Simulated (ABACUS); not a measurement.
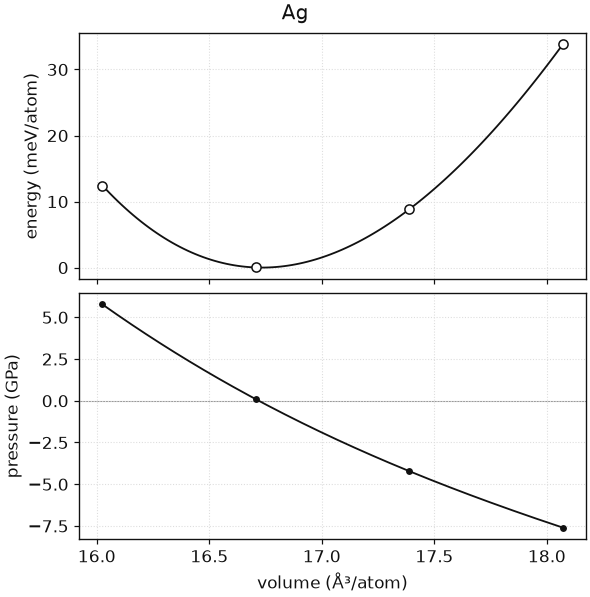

The figure shows the energy and pressure against volume for Ag, space group Fm-3m (No. 225).

Cell as given: a = 2.889 Å, b = 2.889 Å, c = 2.889 Å, α = 60.00°, β = 60.00°, γ = 60.00°; 1 atom.

Method: DFT in plane waves or numerical atomic orbitals with pseudopotentials, no spin polarisation; energies at scaled volumes of the given cell, shape and fractions fixed, counted from the fit's minimum, third-order Birch-Murnaghan fit (ABACUS 3.10.1). Level: WC.

```json
{"setting": "k mesh", "value": "9×9×9"}
{"setting": "occupations", "value": "Fermi–Dirac"}
{"setting": "smearing width", "value": "0.05 eV"}
{"setting": "potentials", "value": "PseudoDojo NC SR 0.4 PBEsol stringent"}
{"setting": "wave cutoff", "value": "1116 eV"}
{"setting": "density cutoff", "value": "4463 eV"}
{"setting": "program settings", "value": "basis pw"}
```

Q: Give the fitted equation-of-state parameters.

A: A third-order Birch–Murnaghan fit gives V0 = 16.73 Å³/atom, B0 = 120 GPa and B′ = 5.7.

Q: How does the pressure vary with volume?

A: It falls from 5.77 GPa at volume 16.03 Å³/atom to −7.60 GPa at 18.07 Å³/atom, and changes sign near 16.72 Å³/atom.

Time and hardware: 5 timed runs behind this (WC equation of state) took 1.5 to 8.6 s of wall time each (median 1.5 s), on 4 MPI ranks of Intel Xeon Platinum 8488C (Sapphire Rapids). Launch command: `OMP_NUM_THREADS=1 mpirun -np 4 abacus > log`. The hosts were shared, so the times are rough.
